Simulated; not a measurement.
# Atoms in CdAu

CdAu in the orthorhombic space group Cmmm; a = 6.717 Å, b = 7.018 Å and c = 3.096 Å. This is the relaxed structure, by PBEsol.

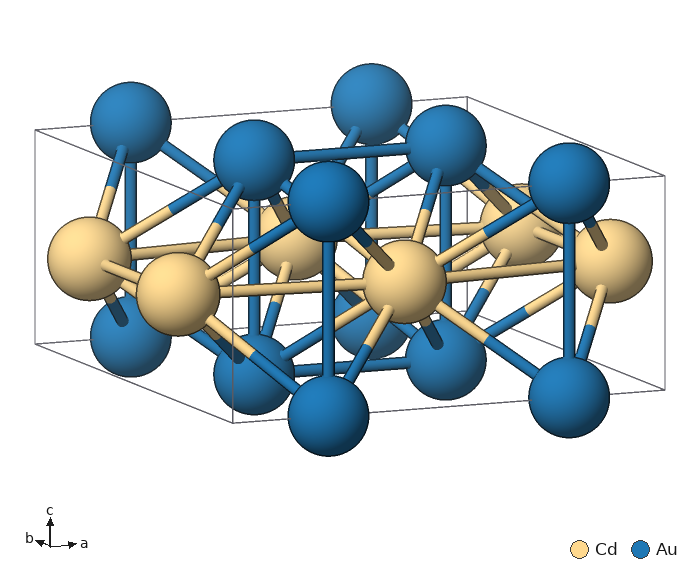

The frame is the conventional cell.

Around each Cd lie eight Au and five Cd, 2.89–3.38 Å away. Each Au has eight Cd and three Au neighbours, nine at 2.89–2.98 Å and two at 3.10 Å.

With 4 formula units in a cell of 145.9 Å³ the density is 14.08 g/cm³.

Measured cost: 97 s on 4 threads of Arm Neoverse V2, shared host (cell relaxation, PBEsol, CdAu, 4 atoms, k-mesh 12×10×10, cutoff 420 eV).
